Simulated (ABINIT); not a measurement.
# K₂S: electron bands

K₂S (space group Fm3̄m, No. 225), a = 7.391 Å. The bands below were computed with PBE in ABINIT (a plane-wave cutoff of 898 eV). Dots are the computed points. Zero is the top of the valence band.

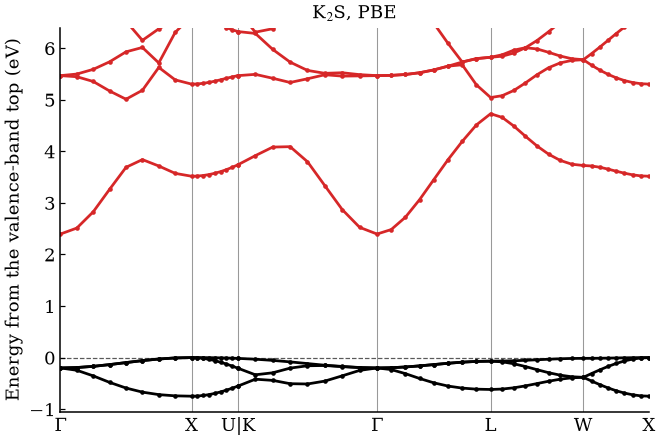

**Where on the path does the valence band peak?** At X.

**Where does the lowest empty state lie?** At Γ.

**Is the gap on this path direct, and how large is it?** Indirect, 2.40 eV; the smallest vertical gap is 2.60 eV.

PBE as a rule gives too small a gap, so the measured one is probably larger.

Measured cost of this study's runs, whether or not they are used above (ABINIT, PBE, K2S, 3 atoms, cutoff 33 Ha), all on 1 thread of Arm Neoverse V2, shared host:

| run | k-mesh | wall time |
| --- | --- | --- |
| SCF | 6×6×6 | 56 s |
| bands | – | 2.3 min |

Each time is that of one step. Some steps read the files of earlier runs, which need not all be listed here.
